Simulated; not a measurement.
# r2SCAN0/STO-3G run of [NO3]− (nitrate)

Aim: the energy change on altering one bond length of [NO3]− (nitrate) at r2SCAN0/STO-3G, from 2 runs. 

The results are computed with an electronic-structure code.

9 further runs of the same task are left out: 7 that didn't finish, 2 set aside as unsound or not needed.

**What is known from experiment.**

Infrared spectroscopy of nitrate enclosed in a cationic sodium tert-butoxide cage, [Na₁₃(OtBu)₁₂]⁺, gives the antisymmetric stretch at 1401 cm⁻¹ and the out-of-plane bend at 834 cm⁻¹ [2]. With ¹⁵N these bands move down to 1369 and 815 cm⁻¹, which confirms their origin [2]. The shifts of 32 and 19 cm⁻¹ test the calculated motion of nitrogen in each mode.

Infrared spectra of UV-photolysed ices, NH₃/O₂ and a water-poor H₂O/CO₂/NH₃/O₂ mixture, show two strong nitrate bands at 1385 and 1335 cm⁻¹ once heating to 160 K has driven off the ammonia; they almost vanish in water-dominated ices [1]. In the free, trigonal planar ion the antisymmetric stretch is doubly degenerate, so the pair probably reflects a degeneracy lifted by the surroundings. A calculation on the isolated ion gives one frequency here, not two.

Raman spectroscopy of the caged ion places the symmetric stretch at 1076 cm⁻¹, unchanged by ¹⁵N [2], as expected for a mode in which nitrogen stays at rest.

All these are observed fundamentals of an ion in contact with its neighbours. Anharmonicity puts the harmonic frequencies of the stretches higher, by roughly 1 to 3%.

Sources

[1] "Origin of the 6.85 micron band near young stellar objects: The ammonium ion (NH4+) revisited" (2002, arXiv:astro-ph/0212230)
[2] "Endohedral Mixed Aggregates: Sodium Alkoxide Cages with Organic or Inorganic Central Anions and Variable Hull" (2021, doi:10.1002/chem.202100912)

The runs below aren't set against these values.

### 1 The molecule

The species is [NO3]− (4 atoms), meant as a singlet with charge -1. As SMILES, `O=[N+]([O-])[O-]`. The coordinates come from a PBE0-D4/def2-TZVPD relaxation.

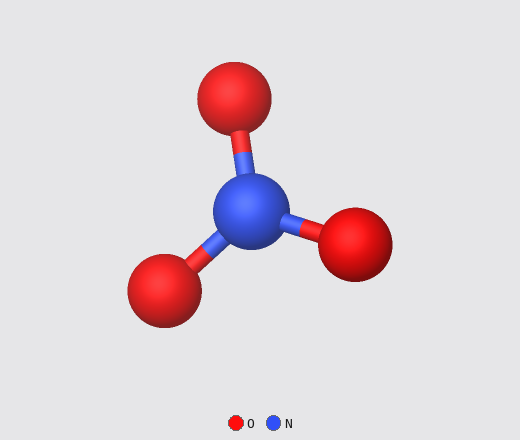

Viewed from a chosen angle; oxygen red, nitrogen blue.

### 2 The energy at r2SCAN0/STO-3G

run.yaml reads:

```yaml
crystal:
  periodic: [false, false, false]
  atoms:
    - symbol: O
      position_ang: [0.296520, 0.524040, 1.091530]
    - symbol: "N"
      position_ang: [0.000000, 0.000000, -0.000000]
    - symbol: O
      position_ang: [0.470440, -1.113360, -0.305120]
    - symbol: O
      position_ang: [-0.766950, 0.589330, -0.786420]
basis:
  gaussian:
    orbitals: STO-3G
total_charge: -1
hamiltonian:
  xc: {name: r2SCAN0}
accuracy: high
```

The run is started by

```console
dft run run.yaml --threads 1 --pin off --max-ram 3480MiB --events-out events.jsonl --progress --plain --runs-dir runs
```

The log of the run:

```text
Warning: RAYON_NUM_THREADS=1 ignored (pool sized by the plan → 1); use --threads N
Functional definition: r2SCAN0
  name "r2SCAN0"
  parameter a = 0.25
  parameter k0 = 0.174
  parameter k1 = 0.065
  parameter a1 = 4.9479
  exchange = (1 - a)*r2scan_x(k0 = k0, k1 = k1, a1 = a1) + a*exact_x
  correlation = r2scan_c
372 factors; integrals over basis functions are off by at most 4.1e-8 eV
mean field evaluation 1: about -7505.8160 eV, gradient 6.0e1 eV
mean field evaluation 2: about -7506.1173 eV, gradient 5.9e1 eV
mean field evaluation 4: about -7514.8014 eV, gradient 1.3e-1 eV
mean field evaluation 8: about -7514.8329 eV, gradient 1.9e-3 eV
mean field evaluation 16: about -7514.8329 eV, gradient 4.5e-8 eV
mean field -7514.83286473 eV, -276.1650140422 hartree, gradient 4.5e-8 eV, S^2 0.000000; 0 other end points of the search recorded, 0 dependent functions left out
reference -7514.83286482 eV, -276.1650140456 hartree; 16, 16 occupied and 4, 4 virtual orbitals, 372 factors
Total energy: -7514.83286482 eV, -276.1650140456 hartree
```

It took 2.4 s on 1 thread of Arm Neoverse V1, shared host; peak memory 0.13 GiB.

### 3 The distorted shape

in.yaml reads:

```yaml
crystal:
  periodic: [false, false, false]
  atoms:
    - {symbol: O, position_ang: [0.178923, 0.802348, 1.167801]}
    - {symbol: N, position_ang: [-0.117597, 0.278308, 0.076271]}
    - {symbol: O, position_ang: [0.470440, -1.113360, -0.305120]}
    - {symbol: O, position_ang: [-0.884547, 0.867638, -0.710149]}
basis:
  gaussian:
    orbitals: STO-3G
total_charge: -1
hamiltonian:
  xc: {name: r2SCAN0}
accuracy: high
```

The run is started by

```console
dft run in.yaml --threads 1 --pin off --max-ram 3480MiB --events-out events.jsonl --progress --plain --runs-dir runs
```

The log of the run:

```text
Warning: RAYON_NUM_THREADS=1 ignored (pool sized by the plan → 1); use --threads N
Functional definition: r2SCAN0
  name "r2SCAN0"
  parameter a = 0.25
  parameter k0 = 0.174
  parameter k1 = 0.065
  parameter a1 = 4.9479
  exchange = (1 - a)*r2scan_x(k0 = k0, k1 = k1, a1 = a1) + a*exact_x
  correlation = r2scan_c
368 factors; integrals over basis functions are off by at most 4.6e-8 eV
mean field evaluation 1: about -7503.6744 eV, gradient 6.1e1 eV
mean field evaluation 2: about -7457.3816 eV, gradient 1.1e2 eV
mean field evaluation 4: about -7514.3336 eV, gradient 8.0e0 eV
mean field evaluation 8: about -7514.5895 eV, gradient 2.9e-1 eV
mean field evaluation 16: about -7514.5898 eV, gradient 1.8e-6 eV
mean field -7514.58978977 eV, -276.1560812021 hartree, gradient 9.1e-8 eV, S^2 0.000000; 0 other end points of the search recorded, 0 dependent functions left out
reference -7514.58978986 eV, -276.1560812056 hartree; 16, 16 occupied and 4, 4 virtual orbitals, 368 factors
Total energy: -7514.58978986 eV, -276.1560812056 hartree
```

Wall time 2.4 s (1 thread of Arm Neoverse V1, shared host); peak memory 0.13 GiB.

### 4 Summary of results

At r2SCAN0/STO-3G:

| quantity | value |
| --- | --- |
| first shape: total energy | -276.16501 Eh |
| distorted shape: total energy | -276.15608 Eh |
| energy change with the N2–O3 bond stretched from 1.247 to 1.558 Å | 0.243 eV |

What this shows: With the N2–O3 bond stretched from 1.247 to 1.558 Å the energy rises by 0.24 eV (23.5 kJ/mol). The first shape isn't relaxed at this level, so the change isn't measured from a minimum. The minimal basis adds a large error of its own.
